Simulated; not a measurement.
## Molecular dynamics, with input and output: CH7BSSi (part 1 of 2)

System: CH7BSSi.
Method: RKS r2SCAN-d3bjatm/6-31G*.

The geometry comes from this level: PBE0-D4/def2-TZVP. Figures and captions count atoms from 1; the log counts them from 0 in places.

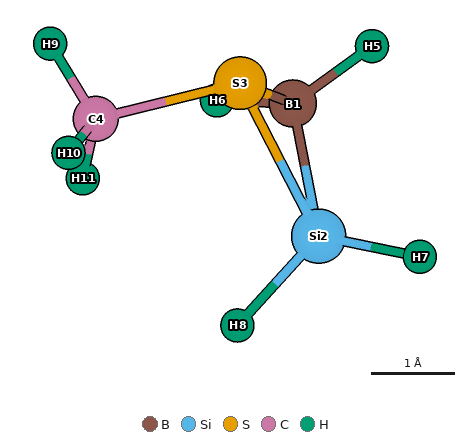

*The input geometry (ball-and-stick view, seen at a tilt; atoms are numbered from 1 in the order of the input).*

Input:
```yaml
crystal:
  periodic: [false, false, false]
  atoms:
    - {symbol: B, position_ang: [-0.805066, 1.305454, 0.078181]}
    - {symbol: Si, position_ang: [0.472996, 0.792116, -1.320624]}
    - {symbol: S, position_ang: [0.738447, 0.278032, 0.837789]}
    - {symbol: C, position_ang: [0.109692, -1.416939, 0.869902]}
    - {symbol: H, position_ang: [-0.718892, 2.439306, 0.451940]}
    - {symbol: H, position_ang: [-1.822585, 0.691359, 0.212202]}
    - {symbol: H, position_ang: [1.642891, 1.608976, -1.730219]}
    - {symbol: H, position_ang: [0.498179, -0.509415, -2.037805]}
    - {symbol: H, position_ang: [-0.369977, -1.574651, 1.835470]}
    - {symbol: H, position_ang: [0.941304, -2.109433, 0.747686]}
    - {symbol: H, position_ang: [-0.621589, -1.561806, 0.076178]}
basis:
  gaussian: {orbitals: "6-31G*"}
hamiltonian: {xc: {name: r2SCAN}, dispersion: d3bjatm}
md: {timestep: 1 fs, n_steps: 20, ensemble: nvt_nose_hoover, temperature: 300, initial_velocities: maxwell_boltzmann, seed: 35}
```

Machine: 2 threads of Arm Neoverse V2, 23 GiB of memory available, shared host.

Run as:
```bash
dft run in.yaml --threads 2 --pin off --events-out ev --progress --plain --max-ram 4352MiB
```

What the program printed:
```
Functional definition: r2SCAN
  name "r2SCAN"
  cite "Furness, Kaplan, Ning, Perdew & Sun, J. Phys. Chem. Lett. 11, 8208 (2020) doi:10.1021/acs.jpclett.0c02405"
  cite "Furness, Kaplan, Ning, Perdew & Sun, J. Phys. Chem. Lett. 11, 9248 (2020) doi:10.1021/acs.jpclett.0c03077"
  parent r2scan
  parameter k0 = 0.174
  parameter k1 = 0.065
  parameter a1 = 4.9479
  exchange = r2scan_x(k0 = k0, k1 = k1, a1 = a1)
  correlation = r2scan_c
1040 factors; their error is unknown
mean field evaluation 1: about -20531.8164 eV, gradient 4.2e1 eV
mean field evaluation 2: about -20528.1488 eV, gradient 5.3e1 eV
mean field evaluation 4: about -20536.6015 eV, gradient 1.4e0 eV
mean field evaluation 8: about -20536.6062 eV, gradient 3.9e-2 eV
mean field evaluation 16: about -20536.5227 eV, gradient 1.1e-4 eV
mean field -20536.52274687 eV, -754.7032907924 hartree, gradient 1.8e-5 eV, S^2 0.000000; 0 other end points of the search recorded, 0 dependent functions left out
the calculation of the forces begins
reference -20536.52275615 eV, -754.7032911333 hartree; 24, 24 occupied and 58, 58 virtual orbitals, 1040 factors
md step     0: t =     0.00 fs  T =   300.0 K  F+E_penalty+E_count = -20536.59773279 eV  E_kin = 0.349002 eV  conserved = -20536.24873079 eV  (28 SCF iters)
these checks for a lower state are left out or cut short: starts, cluster_reference, orbital_swaps, neighbouring_geometries, increment
1040 factors; their error is unknown
mean field -20536.49764671 eV, -754.7023683784 hartree, gradient 7.9e-6 eV, S^2 0.000000; 0 other end points of the search recorded, 0 dependent functions left out
[... from here on the field's lines of each further geometry are left out, up to the last ...]
md step     1: t =     1.00 fs  T =   279.3 K  F+E_penalty+E_count = -20536.57263301 eV  E_kin = 0.324864 eV  conserved = -20536.24776995 eV  (29 SCF iters)
md step     2: t =     2.00 fs  T =   232.3 K  F+E_penalty+E_count = -20536.51581389 eV  E_kin = 0.270219 eV  conserved = -20536.24560007 eV  (30 SCF iters)
md step     3: t =     3.00 fs  T =   185.5 K  F+E_penalty+E_count = -20536.46000665 eV  E_kin = 0.215857 eV  conserved = -20536.24417041 eV  (29 SCF iters)
md step     4: t =     4.00 fs  T =   157.4 K  F+E_penalty+E_count = -20536.42737742 eV  E_kin = 0.183111 eV  conserved = -20536.24431383 eV  (30 SCF iters)
md step     5: t =     5.00 fs  T =   147.1 K  F+E_penalty+E_count = -20536.41641298 eV  E_kin = 0.171153 eV  conserved = -20536.24534831 eV  (31 SCF iters)
md step     6: t =     6.00 fs  T =   142.7 K  F+E_penalty+E_count = -20536.41183201 eV  E_kin = 0.165966 eV  conserved = -20536.24601056 eV  (30 SCF iters)
md step     7: t =     7.00 fs  T =   136.2 K  F+E_penalty+E_count = -20536.40386548 eV  E_kin = 0.158454 eV  conserved = -20536.24562735 eV  (29 SCF iters)
md step     8: t =     8.00 fs  T =   131.8 K  F+E_penalty+E_count = -20536.39802207 eV  E_kin = 0.153371 eV  conserved = -20536.24495192 eV  (30 SCF iters)
md step     9: t =     9.00 fs  T =   136.7 K  F+E_penalty+E_count = -20536.40384690 eV  E_kin = 0.159055 eV  conserved = -20536.24519547 eV  (30 SCF iters)
md step    10: t =    10.00 fs  T =   148.4 K  F+E_penalty+E_count = -20536.41810756 eV  E_kin = 0.172663 eV  conserved = -20536.24597571 eV  (31 SCF iters)
md step    11: t =    11.00 fs  T =   158.1 K  F+E_penalty+E_count = -20536.42949654 eV  E_kin = 0.183928 eV  conserved = -20536.24625493 eV  (31 SCF iters)
md step    12: t =    12.00 fs  T =   161.4 K  F+E_penalty+E_count = -20536.43305056 eV  E_kin = 0.187810 eV  conserved = -20536.24610731 eV  (30 SCF iters)
md step    13: t =    13.00 fs  T =   159.6 K  F+E_penalty+E_count = -20536.43051412 eV  E_kin = 0.185632 eV  conserved = -20536.24594615 eV  (30 SCF iters)
md step    14: t =    14.00 fs  T =   154.8 K  F+E_penalty+E_count = -20536.42461884 eV  E_kin = 0.180123 eV  conserved = -20536.24577195 eV  (31 SCF iters)
md step    15: t =    15.00 fs  T =   149.4 K  F+E_penalty+E_count = -20536.41793273 eV  E_kin = 0.173759 eV  conserved = -20536.24567174 eV  (30 SCF iters)
md step    16: t =    16.00 fs  T =   144.0 K  F+E_penalty+E_count = -20536.41158923 eV  E_kin = 0.167575 eV  conserved = -20536.24574373 eV  (31 SCF iters)
md step    17: t =    17.00 fs  T =   138.7 K  F+E_penalty+E_count = -20536.40489477 eV  E_kin = 0.161307 eV  conserved = -20536.24555748 eV  (31 SCF iters)
md step    18: t =    18.00 fs  T =   136.3 K  F+E_penalty+E_count = -20536.40127152 eV  E_kin = 0.158552 eV  conserved = -20536.24494065 eV  (29 SCF iters)
md step    19: t =    19.00 fs  T =   143.6 K  F+E_penalty+E_count = -20536.40942729 eV  E_kin = 0.167081 eV  conserved = -20536.24484144 eV  (30 SCF iters)
the calculation of the forces begins
reference -20536.35560788 eV, -754.6971485477 hartree; 24, 24 occupied and 58, 58 virtual orbitals, 1040 factors
1040 factors; their error is unknown
mean field evaluation 192: about -20536.3556 eV, gradient 4.8e-3 eV
mean field -20536.35559856 eV, -754.6971482054 hartree, gradient 1.1e-5 eV, S^2 0.000000; 1 other end points of the search recorded, 0 dependent functions left out
the calculation of the forces begins
reference -20536.35560788 eV, -754.6971485477 hartree; 24, 24 occupied and 58, 58 virtual orbitals, 1040 factors
md step    20: t =    20.00 fs  T =   161.0 K  F+E_penalty+E_count = -20536.43018005 eV  E_kin = 0.187250 eV  conserved = -20536.24574221 eV  (29 SCF iters)
```

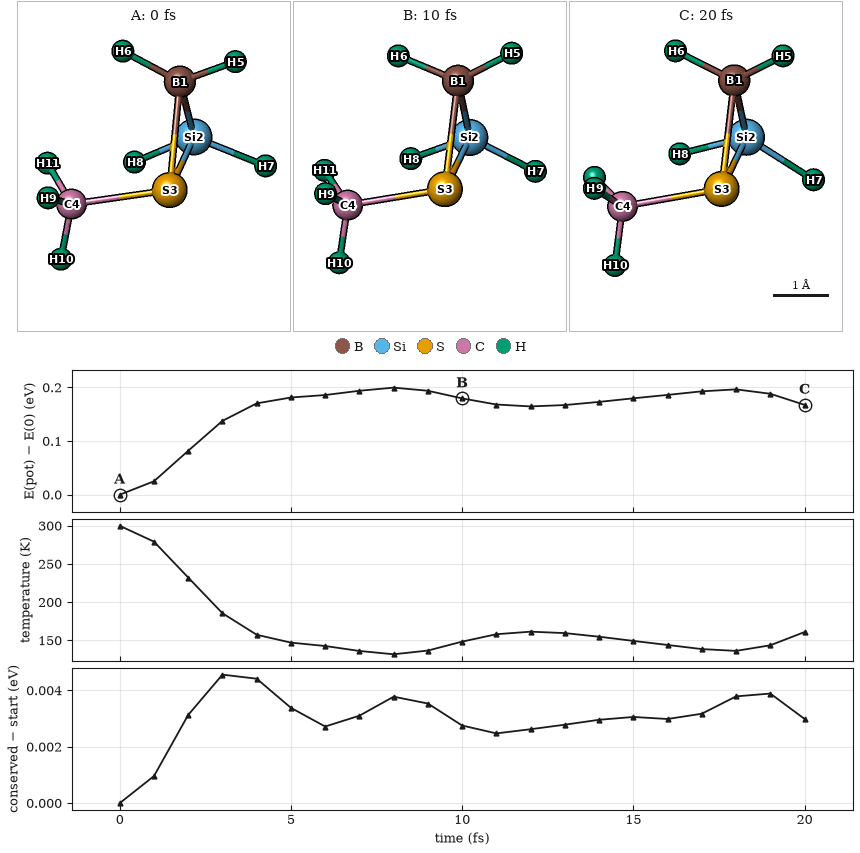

*Frames of the molecular dynamics (ball-and-stick, seen at a tilt) above the curves, on which the letters mark them.*

The trajectory kept here has 21 frames over 20 fs. The temperature starts at 300 K, ranges from 132 to 300 K and averages 150 K over the second half. The potential energy ends 0.168 eV above its first value. The conserved quantity stays within 0.0046 eV. After an unweighted best fit of the last frame on the first, the root-mean-square displacement is 0.19 Å.

```
Total energy: -20536.43018937 eV, -754.6998893669 hartree
Atom 0 at    -0.810649     1.360526     0.119558 Å, force     0.008920     0.425705     0.022040 eV/Å
Atom 1 at     0.482752     0.796415    -1.322735 Å, force     0.303307     0.582620    -0.332989 eV/Å
Atom 2 at     0.725377     0.282246     0.808068 Å, force    -0.115212    -0.459611     0.587243 eV/Å
Atom 3 at     0.133973    -1.451976     0.892755 Å, force     0.132154    -0.191817     0.535247 eV/Å
Atom 4 at    -0.887372     2.459187     0.667252 Å, force     0.332049    -0.565505    -0.477036 eV/Å
Atom 5 at    -1.805199     0.692298     0.125898 Å, force    -0.045995    -0.142130    -0.058771 eV/Å
Atom 6 at     1.834565     1.413558    -1.731713 Å, force    -0.780980    -0.311329     0.129006 eV/Å
Atom 7 at     0.296017    -0.535723    -1.990192 Å, force     0.114981     0.229146     0.022388 eV/Å
Atom 8 at    -0.556739    -1.598679     1.724491 Å, force     0.209278     0.291209     0.422690 eV/Å
Atom 9 at     1.011009    -2.094703     1.009347 Å, force    -0.019581    -0.005069     0.055105 eV/Å
Atom 10 at    -0.428510    -1.778528     0.038450 Å, force    -0.138921     0.146781    -0.904922 eV/Å
Dipole moment:     0.149958    -0.549627    -0.023773 e Å
```

Trajectory as extended XYZ (Å, eV, eV/Å), 19 of the 21 frames kept, from step=0 to step=20:
```
11
Properties=species:S:1:pos:R:3:forces:R:3 step=0 time_fs=0.0 energy=-20536.59773 temperature=300.0
B    -0.8051    1.3055    0.0782   -0.1012   0.0815  -0.0099
Si    0.4730    0.7921   -1.3206   -0.0617   0.1195  -0.2613
S     0.7384    0.2780    0.8378    0.3048   0.2800   0.2145
C     0.1097   -1.4169    0.8699   -0.0710  -0.1905   0.0201
H    -0.7189    2.4393    0.4519   -0.0211   0.0609   0.0249
H    -1.8226    0.6914    0.2122   -0.0703  -0.0279   0.0247
H     1.6429    1.6090   -1.7302    0.0751   0.0059  -0.0059
H     0.4982   -0.5094   -2.0378    0.0407  -0.0773  -0.0135
H    -0.3700   -1.5747    1.8355   -0.0653  -0.0580   0.1145
H     0.9413   -2.1094    0.7477    0.0850  -0.1211  -0.0164
H    -0.6216   -1.5618    0.0762   -0.1151  -0.0730  -0.0916
11
Properties=species:S:1:pos:R:3:forces:R:3 step=1 time_fs=1.0 energy=-20536.57263 temperature=279.3
B    -0.8042    1.3138    0.0859   -0.3492  -0.5663  -0.2380
Si    0.4732    0.7907   -1.3190    0.2376   0.3300  -0.4501
S     0.7359    0.2765    0.8351    0.4473   0.4113   0.2449
C     0.1117   -1.4172    0.8717   -0.3437  -0.0555  -0.4867
H    -0.7340    2.4362    0.4456   -0.0003   0.4030   0.1878
H    -1.8218    0.6683    0.1953    0.1656   0.1840   0.0286
H     1.6665    1.6056   -1.7466   -0.2283  -0.1883   0.1288
H     0.4965   -0.5076   -2.0511    0.0135  -0.0289   0.0562
H    -0.3561   -1.5568    1.8411   -0.2920  -0.1550   0.1301
H     0.9447   -2.1035    0.7654    0.2190  -0.2189  -0.0648
H    -0.6049   -1.5555    0.0415    0.1305  -0.1154   0.4631
11
Properties=species:S:1:pos:R:3:forces:R:3 step=2 time_fs=2.0 energy=-20536.51581 temperature=232.3
B    -0.8037    1.3217    0.0935   -0.5287  -1.0974  -0.4439
Si    0.4735    0.7893   -1.3176    0.4728   0.4916  -0.6151
S     0.7335    0.2751    0.8326    0.5772   0.5327   0.2738
C     0.1135   -1.4175    0.8731   -0.4705   0.0082  -0.8137
H    -0.7491    2.4370    0.4410    0.0098   0.6519   0.3123
H    -1.8194    0.6471    0.1787    0.3463   0.3711   0.0471
H     1.6878    1.6003   -1.7617   -0.4681  -0.3314   0.2424
H     0.4950   -0.5061   -2.0639   -0.0131   0.0194   0.1253
H    -0.3450   -1.5404    1.8479   -0.4546  -0.2335   0.0720
H     0.9502   -2.0997    0.7824    0.2609  -0.2430  -0.0968
H    -0.5869   -1.5502    0.0112    0.2681  -0.1696   0.8967
11
Properties=species:S:1:pos:R:3:forces:R:3 step=3 time_fs=3.0 energy=-20536.46001 temperature=185.5
B    -0.8036    1.3286    0.1006   -0.6029  -1.3708  -0.5938
Si    0.4739    0.7881   -1.3164    0.6215   0.6021  -0.7398
S     0.7313    0.2738    0.8301    0.6901   0.6404   0.3025
C     0.1149   -1.4177    0.8738   -0.4032  -0.0106  -0.8620
H    -0.7642    2.4440    0.4395    0.0102   0.7022   0.3665
H    -1.8137    0.6293    0.1626    0.4333   0.5003   0.0784
H     1.7047    1.5920   -1.7745   -0.6221  -0.4116   0.3249
H     0.4934   -0.5044   -2.0755   -0.0393   0.0567   0.1867
H    -0.3383   -1.5262    1.8555   -0.5361  -0.2914  -0.0714
H     0.9582   -2.0982    0.7985    0.1918  -0.1807  -0.1101
H    -0.5663   -1.5466   -0.0104    0.2565  -0.2364   1.1181
11
Properties=species:S:1:pos:R:3:forces:R:3 step=4 time_fs=4.0 energy=-20536.42738 temperature=157.4
B    -0.8041    1.3343    0.1072   -0.5655  -1.3312  -0.6738
Si    0.4746    0.7871   -1.3154    0.6759   0.6659  -0.8141
S     0.7293    0.2728    0.8277    0.7824   0.7304   0.3322
C     0.1160   -1.4180    0.8739   -0.1593  -0.0856  -0.6233
H    -0.7791    2.4578    0.4414    0.0082   0.5198   0.3433
H    -1.8039    0.6164    0.1472    0.4127   0.5528   0.1169
H     1.7157    1.5796   -1.7842   -0.6822  -0.4272   0.3718
H     0.4914   -0.5022   -2.0853   -0.0652   0.0748   0.2346
H    -0.3367   -1.5148    1.8623   -0.5445  -0.3312  -0.2685
H     0.9680   -2.0984    0.8136    0.0403  -0.0572  -0.1091
H    -0.5433   -1.5453   -0.0214    0.0972  -0.3115   1.0900
```

Timing: the run behind this (11 atoms in its input) took 58 s of wall time on 2 threads of Arm Neoverse V2. The machine was shared, so the time is rough. The program was a development build.
